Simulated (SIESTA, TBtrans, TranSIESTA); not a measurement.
# Green-function transport: 1,10-decanedithiolate between adatoms on two Au(111) faces, 3 x 3 cell (relaxed at zero bias, lead layers held), part 2 of 4

The experiment to be met: conductance 5.8e-6 G₀ ± 5.2e-7 at 300 K (scanning-tunnelling-microscope break junction, peak of the conductance histogram; Charge Transport in Single Au|Alkanedithiol|Au Junctions: Coordination Geometries and Conformational Degrees of Freedom (2008), arxiv:0802.2407). Which level of theory is enough for the transmission of 1,10-decanedithiolate between adatoms on two Au(111) faces, 3 x 3 cell (relaxed at zero bias, lead layers held)? The current runs along the third cell vector; the first and last atoms are layers of the leads.

SIESTA 5.4.2, TBtrans 5.4.2 and TranSIESTA 5.4.2; PBE, numerical atomic orbitals (DZP, SZP on the leads), PseudoDojo norm-conserving files converted to PSML; other levels are named step by step (the session's first sound run).

So far. Step 2 (Relaxation with the leads held): The path lists 10 of the run's 29 geometries, picked evenly, with step numbers rebuilt afterwards that can be off by one. From the first geometry to the last the energy changes by -0.581 eV. Step 3 (The electrode): SIESTA lists orbital radii in bohr. The longest on the lead's atoms, 6.13 bohr, is 3.24 Å, so two such orbitals overlap up to 6.49 Å; the nearest atoms of layers two apart are 9.78 Å apart.

### Step 4. Self-consistent junction, 0 V, 106 atoms, case PBE, DZP, SZP on leads, periodic

This step: PBE, numerical atomic orbitals (DZP, SZP on the leads), PseudoDojo norm-conserving files converted to PSML; periodic run of the junction (SIESTA 5.4.2).

System of this step: 1,10-decanedithiolate between adatoms on two Au(111) faces, 3 x 3 cell as built, then relaxed. The cell holds 106 atoms: 74 Au, 2 S, 10 C and 20 H. Cell: a = 8.846 Å, b = 8.846 Å, c = 36.683 Å, α = 90.0°, β = 90.0°, γ = 60.0°. Regions: left electrode layer, 27 atoms (27 Au); scattering region, 52 atoms (20 Au, 2 S, 10 C and 20 H); right electrode layer, 27 atoms (27 Au). The structure's axis is c.

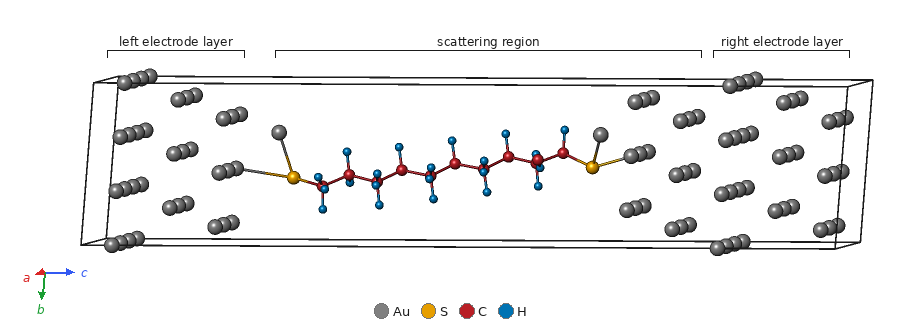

The cell of this step (gold grey, sulfur orange, carbon red, hydrogen blue). Bonds to atoms that aren't drawn are left out. Some periodic images of atoms are drawn too.

The junction runs as a periodic cell, and its Hamiltonian is saved for the transmission.

The input, DEV.fdf:

```
SystemLabel DEV
NumberOfAtoms 106
NumberOfSpecies 4
%block ChemicalSpeciesLabel
  1 79 Au
  2 16 S
  3 6 C
  4 1 H
%endblock ChemicalSpeciesLabel
LatticeConstant 1.0 Ang
%block LatticeVectors
  8.845906 0.000000 0.000000
  4.422953 7.660779 0.000000
  0.000000 0.000000 36.683069
%endblock LatticeVectors
AtomicCoordinatesFormat Ang
%block AtomicCoordinatesAndAtomicSpecies
  0.000000 0.000000 1.203775 1
  1.474318 2.553593 1.203775 1
  2.948635 5.107186 1.203775 1
  2.948635 0.000000 1.203775 1
  4.422953 2.553593 1.203775 1
  5.897271 5.107186 1.203775 1
  5.897271 0.000000 1.203775 1
  7.371588 2.553593 1.203775 1
  8.845906 5.107186 1.203775 1
  1.474318 0.851198 3.611326 1
  2.948635 3.404791 3.611326 1
  4.422953 5.958384 3.611326 1
  4.422953 0.851198 3.611326 1
  5.897271 3.404791 3.611326 1
  7.371588 5.958384 3.611326 1
  7.371588 0.851198 3.611326 1
  8.845906 3.404791 3.611326 1
  10.320223 5.958384 3.611326 1
  2.948635 1.702395 6.018877 1
  4.422953 4.255988 6.018877 1
  5.897271 6.809581 6.018877 1
  5.897271 1.702395 6.018877 1
  7.371588 4.255988 6.018877 1
  8.845906 6.809581 6.018877 1
  8.845906 1.702395 6.018877 1
  10.320223 4.255988 6.018877 1
  11.794541 6.809581 6.018877 1
  4.411153 2.515524 8.106294 1
  3.790762 4.712881 8.730067 2
  4.760053 5.079320 10.267251 3
[... 70 atom lines left out ...]
  5.897271 1.702395 35.479294 1
  7.371588 4.255988 35.479294 1
  8.845906 6.809581 35.479294 1
  8.845906 1.702395 35.479294 1
  10.320223 4.255988 35.479294 1
  11.794541 6.809581 35.479294 1
%endblock AtomicCoordinatesAndAtomicSpecies
XC.Functional GGA
XC.Authors PBE
PAO.BasisSize DZP
PAO.EnergyShift 0.01 Ry
PAO.SplitNorm 0.15
Mesh.Cutoff 300 Ry
ElectronicTemperature 300 K
Spin non-polarized
MaxSCFIterations 200
SCF.MustConverge true
SCF.DM.Tolerance 0.0001
SCF.H.Tolerance 0.001 eV
SCF.Mixer.Method Pulay
SCF.Mixer.Weight 0.05
SCF.Mixer.History 10
WriteMullikenPop 1
%block PAO.BasisSizes
  Au SZP
%endblock PAO.BasisSizes
%block kgrid.MonkhorstPack
  4 0 0 0.0
  0 4 0 0.0
  0 0 2 0.0
%endblock kgrid.MonkhorstPack
%block TS.Elecs
  Left
  Right
%endblock TS.Elecs
%block TS.Elec.Left
  HS ELEC.TSHS
  chemical-potential Left
  semi-inf-direction -A3
  electrode-position 1
  bulk false
  Eta 0.0001 eV
  Out-of-core true
  tbt.Out-of-core false
%endblock TS.Elec.Left
%block TS.Elec.Right
  HS ELEC.TSHS
  chemical-potential Right
  semi-inf-direction +A3
  electrode-position end -1
  bulk false
  Eta 0.0001 eV
  Out-of-core true
  tbt.Out-of-core false
%endblock TS.Elec.Right
%block TS.ChemPots
  Left
  Right
%endblock TS.ChemPots
%block TS.ChemPot.Left
  mu V/2
  contour.eq
    begin
      C-Left
      T-Left
    end
%endblock TS.ChemPot.Left
%block TS.Contour.C-Left
  part circle
  from -130.0 eV + V/2 to -10 kT + V/2
  points 40
  method g-legendre
%endblock TS.Contour.C-Left
%block TS.Contour.T-Left
  part tail
  from prev to inf
  points 10
  method g-fermi
%endblock TS.Contour.T-Left
%block TS.ChemPot.Right
  mu -V/2
  contour.eq
    begin
      C-Right
      T-Right
    end
%endblock TS.ChemPot.Right
%block TS.Contour.C-Right
  part circle
  from -130.0 eV - V/2 to -10 kT - V/2
  points 40
  method g-legendre
%endblock TS.Contour.C-Right
%block TS.Contour.T-Right
  part tail
  from prev to inf
  points 10
  method g-fermi
%endblock TS.Contour.T-Right
TS.Elecs.Neglect.Principal true
TS.Contours.Eq.Pole 2.5 eV
%block TS.Contours.nEq
  neq
%endblock TS.Contours.nEq
%block TS.Contour.nEq.neq
  part line
  from -|V|/2 - 5 kT to |V|/2 + 5 kT
  delta 0.02 eV
  method mid-rule
%endblock TS.Contour.nEq.neq
SaveElectrostaticPotential true
DM.UseSaveDM true
SolutionMethod diagon
TS.HS.Save true
```

The run is started by

```bash
> OMP_NUM_THREADS=1 mpirun -n 8 siesta DEV.fdf > periodic.scf0.out
```

The log of the run:

```text
[set-up: chosen lines alone; mixer, timer, moment and ruler lines and repeats of a warning are left out throughout]
                           *  WELCOME TO SIESTA  *
reinit: Reading from file DEV.fdf
reinit: System Label: DEV
Semicore shell(s) with  8 electrons included in the valence for Au
# WARNING: This information might be incomplete!
siesta: System type = bulk
initatomlists: Number of atoms, orbitals, and projectors:    106  1218  2066
redata: Spin configuration                          = none
redata: Mesh Cutoff                                 =   300.0000 Ry
redata: Max. number of SCF Iter                     =      200
Total number of electrons:  1478.000000
siesta: k-grid: Number of k-points = 23
Attempting to read DM from file... Failed...
InitMesh: MESH = 80 x 80 x 384 = 2457600
InitMesh: Mesh cutoff (required, used) =   300.000   301.395 Ry
[...]
iscf     Eharris(eV)        E_KS(eV)     FreeEng(eV)     dDmax    Ef(eV) dHmax(eV)
   scf:    1  -298992.412672  -300172.710875  -300172.768265  1.731718  0.212369 78.053960
   scf:    2  -295084.106478  -299241.431723  -299241.527727  0.918785 -1.150889114.855442
   scf:    3  -299812.971849  -300648.362328  -300648.440360  0.946408 -0.748365 42.017958
   scf:    4  -300820.399692  -300752.889826  -300752.961097  0.056622 -1.256847 20.327665
   scf:    5  -300806.441301  -300788.351698  -300788.436406  0.061897 -1.794332 13.756165
   scf:    6  -300811.971887  -300805.658424  -300805.747952  0.090406 -2.161074  7.790426
   scf:    7  -300832.311650  -300821.759668  -300821.826360  0.171778 -2.638826  7.501730
   scf:    8  -300824.513659  -300827.464463  -300827.568884  0.145719 -2.492230  5.620932
   scf:    9  -300812.532630  -300830.994725  -300831.053282  0.105995 -2.887623  7.200978
   scf:   10  -300836.604688  -300838.102213  -300838.166184  0.050068 -2.856462  2.152758
   scf:   11  -300838.708014  -300838.505667  -300838.569332  0.018838 -2.804660  1.232274
   scf:   12  -300838.408864  -300838.544107  -300838.609722  0.030338 -2.663291  0.698014
   scf:   13  -300838.676991  -300838.647193  -300838.712107  0.008919 -2.686838  0.178854
   scf:   14  -300838.643868  -300838.648282  -300838.712842  0.001861 -2.685045  0.224799
   scf:   15  -300838.645005  -300838.651814  -300838.716796  0.006346 -2.658296  0.154821
   scf:   16  -300838.611856  -300838.645045  -300838.709884  0.002718 -2.665866  0.293794
   scf:   17  -300838.651366  -300838.656385  -300838.721311  0.001994 -2.652971  0.095943
   scf:   18  -300838.656970  -300838.657021  -300838.721945  0.000371 -2.653120  0.035108
   scf:   19  -300838.657133  -300838.657157  -300838.722140  0.000618 -2.650874  0.017647
   scf:   20  -300838.657282  -300838.657235  -300838.722250  0.000384 -2.649185  0.008368
   scf:   21  -300838.657257  -300838.657247  -300838.722271  0.000149 -2.648637  0.005000
   scf:   22  -300838.657271  -300838.657260  -300838.722280  0.000112 -2.648530  0.001940
   scf:   23  -300838.657258  -300838.657260  -300838.722289  0.000074 -2.648383  0.001337
   scf:   24  -300838.657258  -300838.657259  -300838.722290  0.000014 -2.648369  0.001071
   scf:   25  -300838.657251  -300838.657255  -300838.722292  0.000059 -2.648351  0.000559
SCF Convergence by DM+H criterion
max |DM_out - DM_in|         :     0.0000585190
max |H_out - H_in|      (eV) :     0.0005585479
SCF cycle converged after 25 iterations
[...]
siesta: E_KS(eV) =          -300838.6573
[...]
Max    0.801388    constrained
[...]
[... cut ...]
[...]
siesta: Final energy (eV):
siesta:  Band Struct. =  -48728.006805
siesta:       Kinetic =   86866.214281
siesta:       Hartree = 1550310.860322
siesta:         Edftu =       0.000000
siesta:       Eso     =       0.000000
siesta:    Ext. field =       0.000000
siesta:         Exch. =  -50184.885935
siesta:         Corr. =   -3123.660933
siesta:     Bulk bias =       0.000000
siesta:   Exch.-corr. =  -53308.546868
siesta:  Ion-electron =-3197620.389389
siesta:       Ion-ion = 1312913.204397
siesta:       Ekinion =       0.000000
siesta: D3 dispersion =       0.000000
siesta:         Total = -300838.657255
siesta:         Fermi =      -2.648351
[...]
WARNING: BASIS_ENTHALPY and BASIS_HARRIS_ENTHALPY files are deprecated. They will be removed in future releases.
[...]
dhscf: Vacuum level (max, mean) =    1.442410    0.948538 eV
[...]
Job completed
Job completed
```

Wall time 22 min (8 MPI ranks of Arm Neoverse N1, shared host); peak memory 2.2 GiB.

Numbers from this step:

| Quantity | Value |
| --- | --- |
| free energy | -300838.7223 eV |
| Fermi energy | -2.648 eV |
| orbitals | 1218 |

This run is periodic; the leads' self-energies come in only at the next step. The largest force on an atom between the electrode layers is 1.1 eV/Å; atoms there that the relaxation held count too.

### Step 5. Transmission at zero bias, 106 atoms, case PBE, DZP, SZP on leads, periodic

This step: PBE, numerical atomic orbitals (DZP, SZP on the leads), PseudoDojo norm-conserving files converted to PSML; Hamiltonian of the periodic cell between leads' self-energies (TBtrans 5.4.2).

With the Hamiltonian fixed, the transmission follows on an energy grid along the real axis; no further self-consistency is needed.

The input, TBT.fdf:

```
TS.Voltage 0 eV
TBT.HS DEV.TSHS
%block TBT.k
  4 0 0 0.0
  0 4 0 0.0
  0 0 1 0.0
%endblock TBT.k
%block TBT.Contour.line
  from -1.02 eV to 1.02 eV
  delta 0.04 eV
  method mid-rule
%endblock TBT.Contour.line
TBT.T.Bulk true
TBT.DOS.Gf true
TBT.T.Eig 3
TBT.Elecs.Eta 0.0001 eV
%include DEV.fdf
```

The run is started by

```bash
> OMP_NUM_THREADS=1 mpirun -n 8 tbtrans TBT.fdf > periodic.tbt0.out
```

The log of the run:

```text
[set-up: chosen lines alone; mixer, timer, moment and ruler lines and repeats of a warning are left out throughout]
                           *  WELCOME TO TBtrans  *
reinit: Reading from file TBT.fdf
reinit: System Label: DEV
tbt: Number of transport k-points = 10
tbt: Electronic temperature (reference)             =  300.0000 K
tbt: No applied bias
tbt:           >> Electrodes <<
tbt: >> Left
tbt:   Chemical shift                               =    0.000000 eV
tbt:   Electronic temperature                       =  300.000000 K
tbt:   Electrode self-energy imaginary Eta          =  0.1000E-03 eV
tbt: >> Right
tbt:   Chemical shift                               =    0.000000 eV
tbt:   Electronic temperature                       =  300.000000 K
tbt:   Electrode self-energy imaginary Eta          =  0.1000E-03 eV
ts:              >> TBtrans contour <<
 Left principal cell is perfect!
 Right principal cell is perfect!
Region (52): [A]-device
  [ 28 -- 79 ]
  [ 1 -- 27 ]
  [ 28 -- 35 ]
  [ 80 -- 106 ]
  [ 62 -- 79 ]
Region (5): [TRI] device region
tbt: [memory] sum of electrode and sparse: 29.842 MB
tbt: Estimated file size of DEV.TBT.nc: 2.394 MB
[...]
Currents (ensure entire Fermi function window):
Left -> Right, V [V] / I [A]:  0.00000     V /  0.00000     A
Left -> Right, V [V] / P [W]:  0.00000     V /  0.00000     W
```

The job ended after 8.3 min (8 MPI ranks; peak memory 0.8 GiB).

Numbers from this step:

- transmission at the Fermi level: 6.52e-5
- open channels of the lead: 7.685
- conductance: 6.45e-5 G₀
- thermopower: 14.14 μV/K

One spin. Transmission against energy, zero at the Fermi level:

```csv
energy (eV),transmission
-1.000,0.00325
-0.920,0.00271
-0.800,0.00147
-0.720,9.2e-4
-0.600,4.5e-4
-0.520,3.0e-4
-0.400,1.7e-4
-0.320,1.2e-4
-0.200,8.4e-5
-0.120,7.6e-5
0.000,6.5e-5
0.120,4.7e-5
0.200,3.5e-5
0.320,3.9e-5
0.400,5.6e-5
0.480,5.7e-5
0.600,4.3e-5
0.720,3.2e-5
0.800,2.8e-5
0.880,2.4e-5
1.000,2.1e-5
```

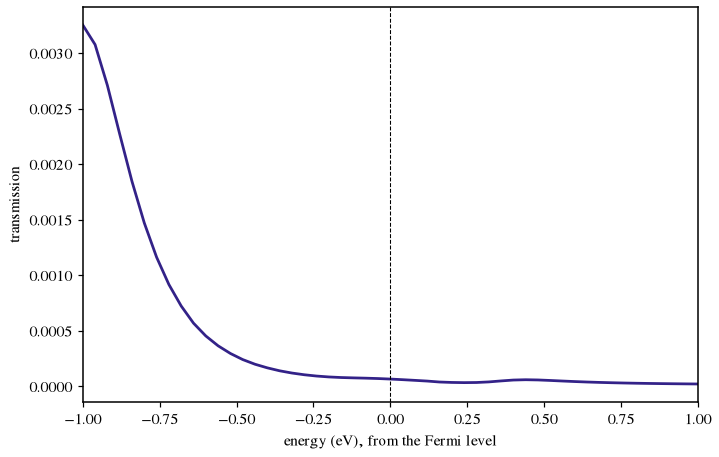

Transmission against energy.

At the mean Fermi level; k in fractions of b1, b2. Transmission by k:

```csv
k1,k2,weight,t
-0.25,5.12e-18,0.125,4.56e-5
0,0,0.0625,3.15e-4
0.5,-1.02e-17,0.0625,4.68e-5
-0.25,0.25,0.125,5.79e-5
0,0.25,0.125,4.56e-5
0.25,0.25,0.125,4.24e-5
0.5,0.25,0.125,5.06e-5
-0.25,0.5,0.125,5.06e-5
0,0.5,0.0625,4.66e-5
0.5,0.5,0.0625,4.89e-5
```

One spin. Table of open channels of the lead by energy, zero at the Fermi level:

```csv
energy (eV),open channels of the lead
-1.000,5.69
-0.800,5.69
-0.600,5.81
-0.400,6.56
-0.200,7.68
0.000,7.69
0.200,7.31
0.400,7.31
0.600,7.31
0.800,7.31
1.000,7.31
```

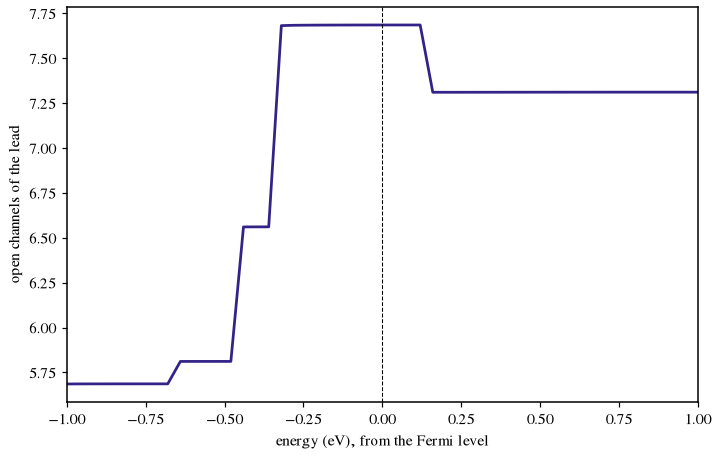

Open channels of the lead, plotted against energy.

The eigenchannel transmission, channel 1 by energy, zero at the Fermi level:

```csv
energy (eV),"eigenchannel transmission, channel 1"
-1.000,0.00325
-0.920,0.00271
-0.800,0.00147
-0.720,9.2e-4
-0.600,4.5e-4
-0.520,3.0e-4
-0.400,1.7e-4
-0.320,1.2e-4
-0.200,8.4e-5
-0.120,7.6e-5
0.000,6.5e-5
0.120,4.7e-5
0.200,3.5e-5
0.320,3.9e-5
0.400,5.6e-5
0.480,5.7e-5
0.600,4.3e-5
0.720,3.2e-5
0.800,2.8e-5
0.880,2.4e-5
1.000,2.1e-5
```

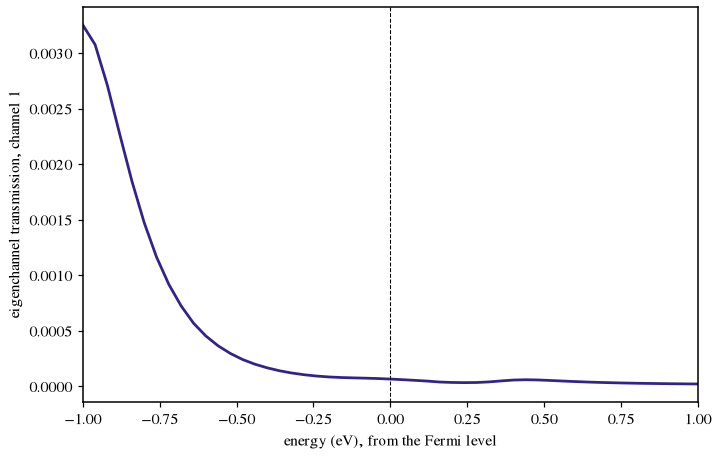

Eigenchannel transmission, channel 1 against energy.

The conductance is 6.4e-5 G0. At the Fermi level one eigenchannel carries it, with T = 6.5e-5 (means over the transverse mesh). The thermopower is positive, since T(E) falls through the Fermi level. By hand: With G0 = 2e²/h = 77.48 µS, G = 6.4e-5 × 77.48 µS = 0.00499 µS, a resistance of 200 MΩ a cell. Mott's formula S = −(π²k²T/3e) d ln T/dE has the factor 7.33 µV/K × eV at 300 K; T(−0.05 eV) = 7.06e-5 and T(+0.05 eV) = 5.81e-5 give a slope of -1.96 per eV and S ≈ 14.4 µV/K, against 14.1 from the full integral.

### Step 6. Self-consistent junction, 0 V, 42 atoms, case leads gold chains, as built

This step: PBE, numerical atomic orbitals (DZP), PseudoDojo norm-conserving files converted to PSML; open system by non-equilibrium Green functions (TranSIESTA 5.4.2).

System of this step: 1,10-decanedithiolate between two Au chains. The cell holds 42 atoms: 10 Au, 2 S, 10 C and 20 H. Its edges and angles: a = 11.102 Å, b = 12.340 Å, c = 38.897 Å, α = 90.0°, β = 90.0°, γ = 90.0°. Regions: left electrode layer, 3 atoms (3 Au); scattering region, 36 atoms (4 Au, 2 S, 10 C and 20 H); right electrode layer, 3 atoms (3 Au). Vacuum lies along a and b. The structure's axis is c.

Changed here: leads gold chains, as built. Chains are far cheaper leads than surfaces, but their narrow bands differ. The electrode was run again at this level first.

The input, DEV.fdf:

```
SystemLabel DEV
NumberOfAtoms 42
NumberOfSpecies 4
%block ChemicalSpeciesLabel
  1 79 Au
  2 16 S
  3 6 C
  4 1 H
%endblock ChemicalSpeciesLabel
LatticeConstant 1.0 Ang
%block LatticeVectors
  11.102286 0.000000 0.000000
  0.000000 12.339808 0.000000
  0.000000 0.000000 38.896624
%endblock LatticeVectors
AtomicCoordinatesFormat Ang
%block AtomicCoordinatesAndAtomicSpecies
  5.551143 6.169904 1.300000 1
  5.551143 6.169904 3.900000 1
  5.551143 6.169904 6.500000 1
  5.551143 6.169904 9.100000 1
  5.551143 6.169904 11.700000 1
  6.540654 8.208982 12.320909 2
  7.219296 8.203609 14.005034 3
  7.852286 7.318022 14.120684 4
  7.850654 9.089808 14.124591 4
  5.461675 7.316765 14.904360 4
  5.459575 9.085270 14.904378 4
  6.096429 8.201761 15.038641 3
  6.662351 8.202055 16.461246 3
  7.298505 7.319923 16.603500 4
  7.297074 9.085171 16.603777 4
  4.909414 7.318152 17.362767 4
  4.908261 9.083206 17.363088 4
  5.544343 8.201068 17.505256 3
  6.110134 8.201161 18.926340 3
  6.745571 9.083747 19.068669 4
  6.745710 7.318685 19.068715 4
  4.356590 7.318691 19.827899 4
  4.356740 9.083753 19.827950 4
  4.992171 8.201163 19.970276 3
  5.557962 8.201062 21.391361 3
  6.194050 9.083196 21.533532 4
  6.192885 7.318142 21.533848 4
  3.805233 9.085174 22.292837 4
  3.803794 7.319926 22.293114 4
  4.439953 8.202054 22.435369 3
  5.005872 8.201758 23.857975 3
  5.642728 9.085266 23.992239 4
  5.640624 7.316760 23.992258 4
  3.251645 9.089807 24.772020 4
  3.250013 7.318020 24.775930 4
  3.883003 8.203608 24.891580 3
  4.561641 8.208984 26.575706 2
  5.551143 6.169904 27.196624 1
  5.551143 6.169904 29.796624 1
  5.551143 6.169904 32.396624 1
  5.551143 6.169904 34.996624 1
  5.551143 6.169904 37.596624 1
%endblock AtomicCoordinatesAndAtomicSpecies
XC.Functional GGA
XC.Authors PBE
PAO.BasisSize DZP
PAO.EnergyShift 0.01 Ry
PAO.SplitNorm 0.15
Mesh.Cutoff 300 Ry
ElectronicTemperature 300 K
Spin non-polarized
MaxSCFIterations 200
SCF.MustConverge true
SCF.DM.Tolerance 0.002
SCF.H.Tolerance 0.03 eV
TS.SCF.DM.Tolerance 0.0001
TS.SCF.H.Tolerance 2.205e-04 Ry
SCF.Mixer.Method Pulay
SCF.Mixer.Weight 0.1
SCF.Mixer.History 10
WriteMullikenPop 1
%block kgrid.MonkhorstPack
  1 0 0 0.0
  0 1 0 0.0
  0 0 4 0.0
%endblock kgrid.MonkhorstPack
%block TS.Elecs
  Left
  Right
%endblock TS.Elecs
%block TS.Elec.Left
  HS ELEC.TSHS
  DM-init bulk
  chemical-potential Left
  semi-inf-direction -A3
  electrode-position 1
  bulk true
  Eta 0.0001 eV
  Out-of-core true
  tbt.Out-of-core false
%endblock TS.Elec.Left
%block TS.Elec.Right
  HS ELEC.TSHS
  DM-init bulk
  chemical-potential Right
  semi-inf-direction +A3
  electrode-position end -1
  bulk true
  Eta 0.0001 eV
  Out-of-core true
  tbt.Out-of-core false
%endblock TS.Elec.Right
%block TS.ChemPots
  Left
  Right
%endblock TS.ChemPots
%block TS.ChemPot.Left
  mu V/2
  contour.eq
    begin
      C-Left
      T-Left
    end
%endblock TS.ChemPot.Left
%block TS.Contour.C-Left
  part circle
  from -130.0 eV + V/2 to -10 kT + V/2
  points 40
  method g-legendre
%endblock TS.Contour.C-Left
%block TS.Contour.T-Left
  part tail
  from prev to inf
  points 10
  method g-fermi
%endblock TS.Contour.T-Left
%block TS.ChemPot.Right
  mu -V/2
  contour.eq
    begin
      C-Right
      T-Right
    end
%endblock TS.ChemPot.Right
%block TS.Contour.C-Right
  part circle
  from -130.0 eV - V/2 to -10 kT - V/2
  points 40
  method g-legendre
%endblock TS.Contour.C-Right
%block TS.Contour.T-Right
  part tail
  from prev to inf
  points 10
  method g-fermi
%endblock TS.Contour.T-Right
TS.Elecs.Neglect.Principal true
TS.Contours.Eq.Pole 2.5 eV
%block TS.Contours.nEq
  neq
%endblock TS.Contours.nEq
%block TS.Contour.nEq.neq
  part line
  from -|V|/2 - 5 kT to |V|/2 + 5 kT
  delta 0.02 eV
  method mid-rule
%endblock TS.Contour.nEq.neq
SaveElectrostaticPotential true
DM.UseSaveDM true
SolutionMethod transiesta
TS.Voltage 0 eV
TS.SCF.dQ.Converge false
TS.Contours.nEq.Eta 0.005 eV
```

The run is started by

```bash
> OMP_NUM_THREADS=1 mpirun -n 8 siesta DEV.fdf > chain.scf0.out
```

The log of the run:

```text
[...]
initatomlists: Number of atoms, orbitals, and projectors:     42   446   466
siesta: k-grid: Number of k-points = 3
ts: Voltage                                         =    0.0000 Volts
Attempting to read DM, EDM from TSDE file... Failed...
Attempting to read DM from file... Failed...
InitMesh: MESH = 120 x 144 x 432 = 7464960
[...]
iscf     Eharris(eV)        E_KS(eV)     FreeEng(eV)     dDmax    Ef(eV) dHmax(eV)
[...]
ts-scf:   11   -50237.563214   -50237.561202   -50237.561202  0.000365 -5.194273  0.021666
[...]
ts-q:   147.417    56.557     0.477    56.557     0.477 -0.718E-01
ts-scf:   14   -50237.545714   -50237.547151   -50237.547151  0.000080 -5.194273  0.001479
[...]
SCF Convergence by DM+H criterion
max |DM_out - DM_in|         :     0.0000800406
max |H_out - H_in|      (eV) :     0.0014786329
     Q(TS) - Q(dev)          :    -0.0717697131
SCF cycle converged after 14 iterations
Total charge                  [Q]  :    261.92823
Excess charge                [dQ]  : -7.17697E-02
siesta:         Total =  -42845.026946
siesta:         Fermi =      -5.194273
dhscf: Vacuum level (max, mean) =    0.109668   -0.272307 eV
Job completed
```

Run time: 57 s. Hardware: 8 MPI ranks; peak memory 2.4 GiB.

The open region is not held to a fixed charge; it ends 0.072 electron under neutrality, which can shift levels.

[end of part 2 of 4]

[Logs are printed without paths, hosts, clocks, repeated set-up lines and the standing remarks that a program may print on its own settings, such as how far it seeks lower states.]

[Hosts, paths, dates, database ids (printed as entryN), source tags and the programs' standing remarks are cut or masked in the printed files.]

[The hand estimate by Mott's formula is printed only where it lies within 25 % of the full integral.]
